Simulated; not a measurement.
# How NMR lines of VClO move with temperature

VClO, orthorhombic, space group Pmmn (No. 59). Its V ions each carry a spin of 1, and some of their spin density reaches the other nuclei. That density was computed with PBEsol (U = 3.25 eV on V), relaxed atoms and all moments parallel, and scaled down to the polarisation that a field gives above the ordering temperature, as S(S + 1)/(T − θ), with θ set to zero, which leaves the size of the shifts rough.

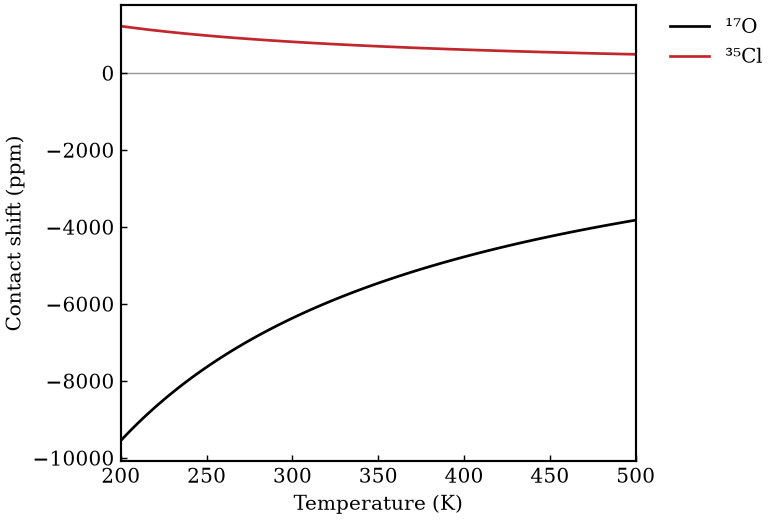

Of the nuclei drawn, O shifts most, from −8680 ppm at 220 K to −3980 ppm at 480 K. That doubling the temperature halves each shift follows from θ = 0 (Curie's law). Where the shift is negative, as on O, the spin density at the nucleus points against the moments. A line that moves so with temperature is how one tells a paramagnetic shift from an ordinary chemical shift, which hardly moves. Orbital shifts and those from an anisotropic g aren't included. The moment is taken as spin alone, though V in this state can carry an orbital part.

The run (SCF and fields at the nuclei, PBEsol+U, spin-polarised, VClO, 6 atoms, k-mesh 7×6×3, cutoff 420 eV) took 12 s on 4 threads of Arm Neoverse N1, shared host.
